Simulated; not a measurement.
# The substitutional impurity Ge_Zn in ZnO (P6_3mc) at charge +1, part 2 of 2

Wanted: the geometry of Ge_Zn at charge +1 in ZnO (P6_3mc), and the states that it brings. We take a cell of 72 host atoms with 1 Zn taken out and 1 Ge put in.

Plane-wave PAW DFT, r2SCAN; relaxation and single points of a defect supercell at fixed charge in a uniform background.

So far: The starting structure; Relaxation, r2SCAN.

## 2. Relaxation, r2SCAN (continued)

Level of this step: plane-wave PAW DFT, r2SCAN; relaxation of all atoms of a defect supercell at fixed charge in a uniform background; PAW set soft_1.

Relaxation path:

```
step  energy less that of the first step (eV)  largest force component (eV/Å)
   1                                   0.0000                          1.6465
   2                                  -0.9229                          1.0536
   3                                  -1.8660                          0.6387
   4                                  -1.9363                          0.2119
   5                                  -1.9418                          0.1325
   6                                  -1.9435                          0.0144
   7                                  -1.9435                          0.0142
```

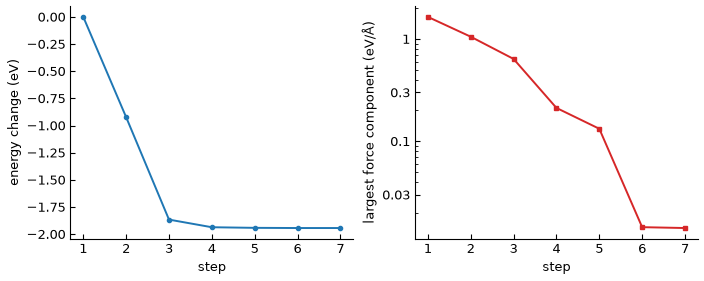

Energy and largest force along the relaxation.

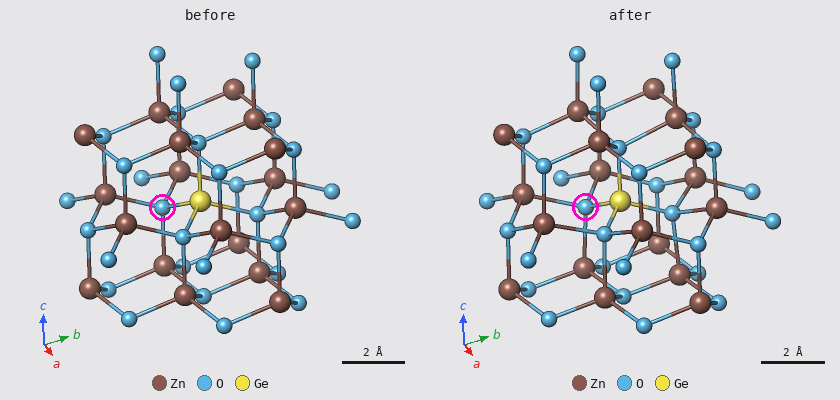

Before and after: the atoms that start within 5 Å of the centre. O11, which moves most, is ringed if it is among them.

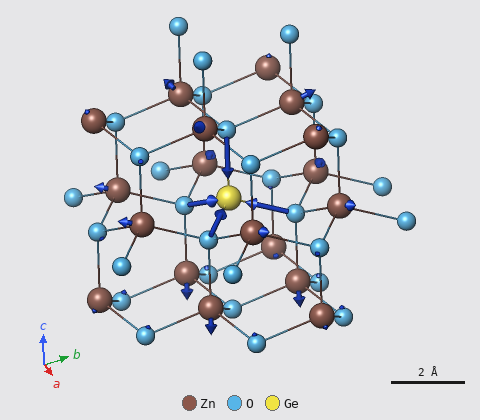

Displacements in the relaxation from the typed sites near the centre, exaggerated, the mean shift taken out; the longest in the cell stands for 0.18 Å.

The atoms that moved most (Å, from the sites as typed, ahead of the random displacement, the mean shift of all atoms taken out):

```
atom      dx      dy      dz  length
 O11   0.149   0.085   0.057   0.181
 O43   0.001  -0.169   0.057   0.179
 O35  -0.143   0.083   0.056   0.174
 O40  -0.002   0.000  -0.171   0.171
 Zn9  -0.001  -0.001  -0.069   0.069
Zn33   0.006  -0.003  -0.067   0.068
Zn41   0.001   0.004  -0.067   0.067
Zn37   0.053  -0.032   0.026   0.067
```

The largest force component ends at 0.0142 eV/Å, within the tolerance of 0.02 eV/Å. The energy fell by 1.94 eV, counted from the randomly displaced start.

Neighbours of Ge38 at the end:

```
atom  distance (Å)
 O11         1.794
 O43         1.795
 O35         1.797
 O40         1.798
 O36         3.234
Zn37         3.255
Zn45         3.255
Zn13         3.256
Zn41         3.270
Zn33         3.271
 Zn9         3.271
Zn30         3.281
Zn62         3.281
Zn70         3.282
 Zn6         3.282
Zn14         3.284
```

## 3. Single point on the relaxed structure

Defect states can disperse in a cell of this size, so the energy is taken again at a 2×2×2 shifted mesh, on the relaxed structure. This run also reports how far each state near the gap is spread, and the spin density at the nuclei.

The sampling is now a 2×2×2 shifted mesh.

qp1_M1.point/input.yaml

```yaml
crystal:
  checkpoint: "../qp1_M1.relax.run"
  host: checkpoint
total_charge: 1
basis:
  ecutwfc: 500
  xc_grid: 2
hamiltonian:
  xc: r2scan
  pseudopotentials: { kind: paw, paw: { folder: soft_1 } }
kpoints:
  mp_grid: { grid: [2, 2, 2], shift: [0.5, 0.5, 0.5] }
magnetization:
  spin_polarized: true
  initial_magnetization: 1
  spin_locking: { lock_magnetization: hard }
scf:
  occupations: { method: fermi_dirac, width: 0.01 }
  max_iter: 100
output:
  forces: true
  eigenvalues: true
  charged_corrections:
    epsilon: [5.3, 5.3, 5.34]
    static_epsilon: [10.07, 10.07, 10.93]
    defect_position: [0.444444, 0.555556, 0.500209]
  eigenstates: { localisation: true }
  populations: true
  efg: {}
  band_densities: [{ bands: [v1, v1] }, { bands: [c1, c1] }]
  write_density: true
  write_potential: true
  volumetric_format: npy
checkpoint:
  read: "../qp1_M1.relax.run"
  write: "../qp1_M1.point.run"
  compress: false
  write_wavefunctions: false
  write_every: 100000
```

On the command line:

```console
> dft run input.yaml --threads 4 --pin off --max-ram 15073MiB --backend cpu --events-out ev --progress --plain --runs-dir out
```

Numbers of over 12 decimals in the logs are rounded to 6 here.

The log of the run:

```text
[...]
crystal.checkpoint: the structure is that of <dir>, a `relax` run, at its step 7: its result, under r2scan at a charge of 1 e; 72 atoms read, 0 with a starting moment; crystal.structure_sha256 for this input is
[...]
Crystal: 72 atoms, lattice volume = 850.248 Å³
Basis set: ecut = 500 eV, 21561 PW (Γ), exchange–correlation on 144×144×160 points (8 copies of the dense FFT grid, shifted against one another)
Bands: 397, of which v1, the nominal top of the filled ones, is band 325 counted from 1 (324 counted from 0)
Symmetry: 1 space group operations
[...]
k-points: 4 of 8 (time reversal used)
[...]
Stability of the state it starts from, as read at its close in the collinear treatment: not read, because the mixer in use, unlike msr1, does not test its closes by its own steps (another_mixer); its run was given moments
Starting moments: Σ|m| = 1 μB on 72 of 72 sites; this step starts from the density that it was given
[...]
SCF iter  10: F=-141202.236184 eV  HF=-141202.236184 eV  |F-HF|=4.95e-9  |Δ(HF+E_count)|=   1.91e-8  Δρ=9.01e-7 (↑8.86e-7 ↓9.01e-7)  dr2=1.87e-8  dr2_τ=2.14e-10  dr2_m=3.24e-10  M=1.000 μB ∫|m|=1.027 μB  ethr=1.32e-11  ⟨swp⟩=6.8  Hψ=17282  notcnv=0
SCF 1 converged in 10 iterations: F = -141202.236184 eV  dr2 = 1.87e-8
[...]
this state was not tested for a lower state beside it, because the mixer in use, unlike msr1, does not test its closes by its own steps (another_mixer; see scf.mixing.algorithm and scf.lower_state_search)
SCF converged after 10 iterations
Magnetization: 1.0000 μB (325.0000 up, 324.0000 down)
Absolute magnetization: 1.0384 μB (∫|ρ↑−ρ↓|, with the PAW one-centre terms)
[...]
Per-site moments (μB) at R_I (Å): [(0.00142645, 0.807618), (0.00165215, 0.810617), (0.010714, 0.803872), [... 69 left out ...]
Free energy (F): -141202.236184 eV
[...]
Internal energy: -141202.236184 eV  (E = F + TS)
E sigma→0 (E₀):  -141202.236184 eV
Fermi energy:    9.159965 (↑ 9.805403, ↓ 7.933257) eV
[...]
--- Forces (eV/Å), atoms counted from 1 ---
  atom   1  Zn    -0.01675810    -0.00323654    -0.00399434
  atom   2  Zn     0.00196473    -0.01556680     0.00492027
  [... 6 atoms left out ...]
  atom   9  Zn    -0.02915163    -0.01576800    -0.00184961
  [... 1 atom left out ...]
  atom  11  O      0.04064158     0.03233690     0.00852844
  [... 1 atom left out ...]
  atom  13  Zn    -0.03444945    -0.01469174     0.01797570
  [... 21 atoms left out ...]
  atom  35  O     -0.06797549     0.04191072     0.01959092
  atom  36  O      0.00706157    -0.00196238     0.02157710
  [... 1 atom left out ...]
  atom  38  Ge     0.00336695     0.00126139    -0.00212607
  [... 1 atom left out ...]
  atom  40  O      0.01810538    -0.00181867    -0.09020878
  atom  41  Zn    -0.00349334     0.02651232    -0.01349448
  [... 1 atom left out ...]
  atom  43  O     -0.00306477    -0.06559244     0.01719429
  [... 1 atom left out ...]
  atom  45  Zn    -0.00077978     0.03097350     0.01938806
  [... 27 atoms left out ...]
  max |Σ_I F_I| component: 4.01e-3 eV/Å
--- PAW observables at the nuclei: V_zz in 10²¹ V/m², potentials from the cell's mean, atoms counted from 1 ---
  [... 16 lines on atoms farther from the defect left out ...]
  atom   9  Zn V_zz =    +6.813654   η = 0.0999   by run symmetry: allowed
            electrostatic potential = -3945.663069 V   contact ρ = 169866.522396 e/Å³   contact ρ_s (e/Å³): all electrons +0.724975, valence +0.726467
  [... 2 lines on atoms farther from the defect left out ...]
  atom  11  O  V_zz =    +7.724155   η = 0.0727   by run symmetry: allowed
[...]
atom  13  Zn V_zz =    +5.700640   η = 0.0560   by run symmetry: allowed
[...]
atom  35  O  V_zz =    +7.823090   η = 0.0642   by run symmetry: allowed
[...]
atom  36  O  V_zz =    -0.217400   η = 0.3314   by run symmetry: allowed
[...]
atom  38  Ge V_zz =    +0.377274   η = 0.3188   by run symmetry: allowed
[...]
atom  40  O  V_zz =    +7.638026   η = 0.0043   by run symmetry: allowed
[...]
atom  41  Zn V_zz =    +6.742609   η = 0.1074   by run symmetry: allowed
[...]
atom  43  O  V_zz =    +7.735874   η = 0.0714   by run symmetry: allowed
[...]
atom  45  Zn V_zz =    +5.747008   η = 0.0595   by run symmetry: allowed
[...]
F Makov-Payne    = n/a  (the rows are of the electrons' constant alone; dft place-levels tells what screens the charge)
[...]
--- Band table (eV; the first three rows and the last of 8) ---
[...]
[... further k-points left out ...]
--- Löwdin populations: 72 sites ---
  site symbol       q [e]    m [muB]
     0     Zn     10.5223     0.0116
     1     Zn     10.5263     0.0110
  [... 6 atoms left out ...]
     8     Zn     10.5311     0.0191
  [... 1 atom left out ...]
    10      O      7.0150     0.0157
  [... 1 atom left out ...]
    12     Zn     10.5323     0.0199
  [... 21 atoms left out ...]
    34      O      7.0156     0.0159
    35      O      7.3138     0.0110
  [... 1 atom left out ...]
    37     Ge     12.6352     0.0408
  [... 1 atom left out ...]
    39      O      7.0188     0.0149
    40     Zn     10.5311     0.0191
  [... 1 atom left out ...]
    42      O      7.0152     0.0158
  [... 1 atom left out ...]
    44     Zn     10.5324     0.0199
  [... 27 atoms left out ...]
  spilling = 0.008939 (of n_electrons = 649.000000)
--- Band densities, each state counted as filled ---
  window                                       electrons  max residual (eV)  cut levels
  bands: [v1, v1]                    1.000000 + 1.000000             1.5e-4           0
  bands: [c1, c1]                    1.000000 + 1.000000             1.7e-4           0
```

Wall time 8.8 min (4 threads of Arm Neoverse V1, shared host); peak memory 8.3 GiB; 33 min of CPU time.

Under r2SCAN at a 2×2×2 shifted mesh the largest force component on this structure is 0.09 eV/Å.

States next to the filling edge at the first k-point, on the run's own zero (eigenstates.tsv). The participation number counts the atoms that a state is spread over, of 72; bands count from 0.

```
spin  band  energy (eV)  occupation  participation  largest share on  share
down   318        6.531        1.00           47.5                O4   0.05
down   319        6.596        1.00           46.7               O55   0.04
down   320        6.609        1.00           44.8               O52   0.04
down   321        6.630        1.00           46.8               O39   0.05
down   322        6.745        1.00           51.9               O20   0.03
down   323        6.847        1.00           44.5               O55   0.05
down   324        9.475        0.00           64.7              Ge38   0.03
down   325       10.274        0.00           50.0              Ge38   0.05
down   326       10.453        0.00           58.1               O59   0.03
down   327       10.664        0.00           65.5              Zn34   0.03
down   328       11.245        0.00           54.9               O55   0.03
  up   319        6.579        1.00           46.6               O55   0.04
  up   320        6.592        1.00           44.6               O52   0.04
  up   321        6.612        1.00           46.8               O39   0.05
  up   322        6.728        1.00           51.9               O20   0.03
  up   323        6.831        1.00           44.4               O55   0.05
  up   324        9.423        1.00           63.1              Ge38   0.04
  up   325       10.220        0.00           49.3              Ge38   0.05
  up   326       10.414        0.00           57.9               O59   0.03
  up   327       10.621        0.00           64.9              Zn34   0.03
  up   328       11.201        0.00           55.0               O55   0.03
  up   329       11.353        0.00           57.7               O23   0.03
```

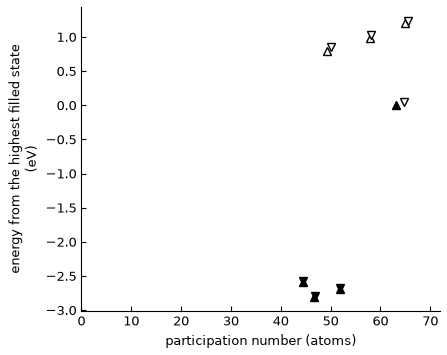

States next to the filling edge at the first k-point: energy against spread. Filled marks are occupied, open marks empty; triangles up and down are the spins.

Valence electrons by atom (Löwdin), nearest atoms first, with the excess over far atoms of the same element, which can also hold differences between inequivalent host sites (the log counts sites from 0):

```
atom  distance from the centre (Å)  electrons  excess
Ge38                          0.01     12.635       -
 O11                          1.79      7.015  -0.297
 O43                          1.79      7.015  -0.296
 O35                          1.80      7.016  -0.296
 O40                          1.81      7.019  -0.293
 O36                          3.22      7.314   0.002
Zn41                          3.26     10.531   0.005
 Zn9                          3.26     10.531   0.005
```

The atoms' spheres hold 0.46 of the 1 μB, none over 0.02 μB.

Contact couplings A = (2/3) μ0 ge μB gN μN ρs / (2S h), for each element's most abundant magnetic isotope:

```
atom  isotope  distance from the centre (Å)  contact spin density (e/Å³)  A (MHz)
Ge38     73Ge                          0.01                         4.00    -92.6
 O35      17O                          1.80                        0.912    -81.9
 O43      17O                          1.79                        0.853    -76.7
 O11      17O                          1.79                        0.849    -76.2
 O40      17O                          1.81                        0.835    -75.0
 O27      17O                          4.98                        0.505    -45.4
 O59      17O                          4.98                        0.504    -45.3
 O51      17O                          4.98                        0.456    -41.0
Zn30     67Zn                          3.29                        0.984     40.9
Zn62     67Zn                          3.29                        0.983     40.8
```

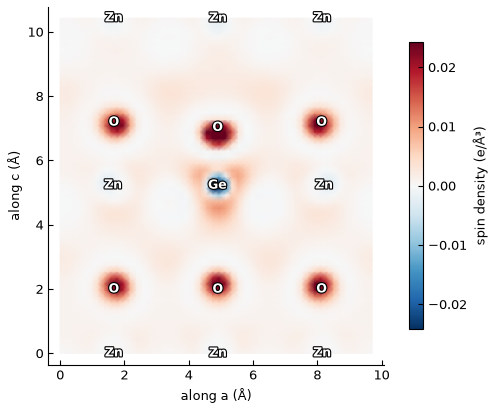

Spin density in the ac plane at fractional y = 0.556, through the centre, with atoms of Zn and O and Ge within 0.45 Å of it.

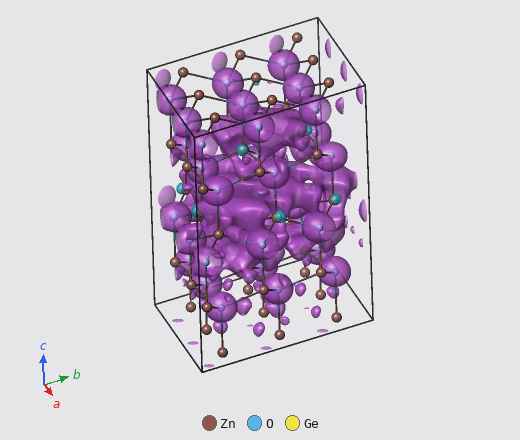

Surfaces of spin density = ±0.0017 e/Å³, which hold about 50 % of the integral of its size. The two colours are the two signs.

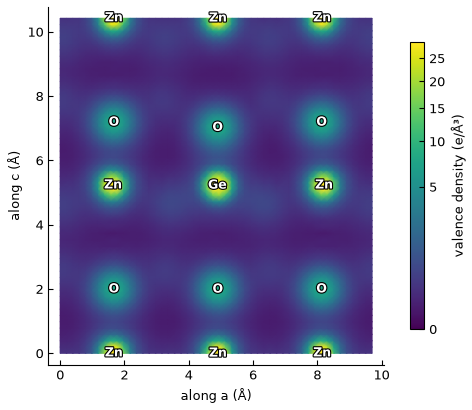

Valence density in the ac plane at fractional y = 0.556, through the centre, with atoms of Zn and O and Ge within 0.45 Å of it. It is the smooth field of the valence electrons, not physical close to the nuclei. The colour scale is stretched toward low values.

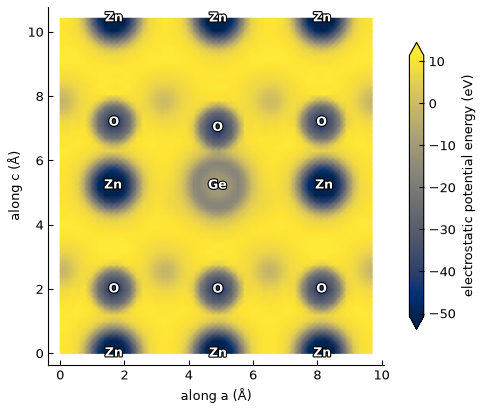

Electrostatic potential energy in the ac plane at fractional y = 0.556, through the centre, with atoms of Zn and O and Ge within 0.45 Å of it. With pseudopotentials it is smooth inside the atoms' cores, unlike the true potential.

From the caveats of place-levels on the r2SCAN run of this state at a 2×2×2 shifted mesh, each cut to its opening words:

- charge +1 (1 μB): how wide its charge is, is not read beside other atoms or cores, and a band state would take no correction
- charge +1 (1 μB): a band-filling correction moves a carrier to the host's band edge, which changes its energy by -0.391 eV
- charge +1 (1 μB): its alignment with the host at atomic sites is doubtful: the mean over the far sites moves by -0.0649 eV from their farther parts to their nearer, more than [...]
- charge +1 (1 μB): its moments are held at its close (magnetization.spin_locking), by a field of 0.263 eV a Bohr magneton, and its energy and levels are of the state that this [...]
- charge +1 (1 μB): flagged: stability check not made

## 4. Results

* charge: +1
* total moment: 1.00 μB, locked in the input
* energy gained in the first finished relaxation of this state as set up: 1.94 eV, from the randomly displaced start
* largest displacement from the ideal sites: 0.18 Å
* neighbours of Ge38: O 1.79, O 1.80, O 1.80, O 1.80, O 3.23, Zn 3.25, Zn 3.26, Zn 3.26, Zn 3.27, Zn 3.27, Zn 3.27, Zn 3.28, Zn 3.28, Zn 3.28 Å
* move of Ge38 off its site: 0.01 Å
* states at the filling edge: highest filled above lowest empty

**Reading.** At charge +1 the cell relaxes by 1.94 eV from its start (a figure that depends in part on that start) in its first finished relaxation; after the last one (r2SCAN) atoms stand up to 0.18 Å from the ideal sites. place-levels (r2SCAN) holds charge +1 at 1 μB, and puts (+2/+1) at 1.27 eV (with band filling) and (+1/0) at 2.62 eV (with band filling) (no change of the lowest state) above the valence top, with a gap of 1.23 eV. The energy fell by 1.944 eV from the randomly displaced start; against the sites as typed, O11 ends farthest off, by 0.18 Å, once the mean shift is taken out. Against a neutral run at the same places, place-levels reads the difference in charge as wide (2.94 Å where it is widest against the cell, wide from 1.46 Å); the carrier so read can be that of either run. Under r2SCAN at a 2×2×2 shifted mesh, the highest filled level lies above the lowest empty one, over k-points or spin channels, under a smearing of 0.01 eV. Under r2SCAN at a 2×2×2 shifted mesh, the place-levels run that reads this state adds a band-filling term of -0.39 eV, which it does where it finds carriers beyond a band edge of the host. Under r2SCAN the spin or a carrier reads as spread out; as far as it is, those hyperfine couplings shrink as the cell grows and aren't those of a centre alone. What this leaves open: r2SCAN makes the gap too small and tends to spread out bound carriers.

[Logs are printed without paths, hosts, clocks, repeated set-up lines and the standing remarks that a program may print on its own settings, such as how far it seeks lower states.]

[Hosts, paths, dates, database ids (printed as entryN), source tags and the programs' standing remarks are cut or masked in the printed files.]

[A defect's name tells the site on which it was built; relaxed atoms can leave that site.]

[For some hosts the program warned that the k-mesh of the response run may be too coarse for force constants and the static dielectric constant; such warnings are not shown here.]
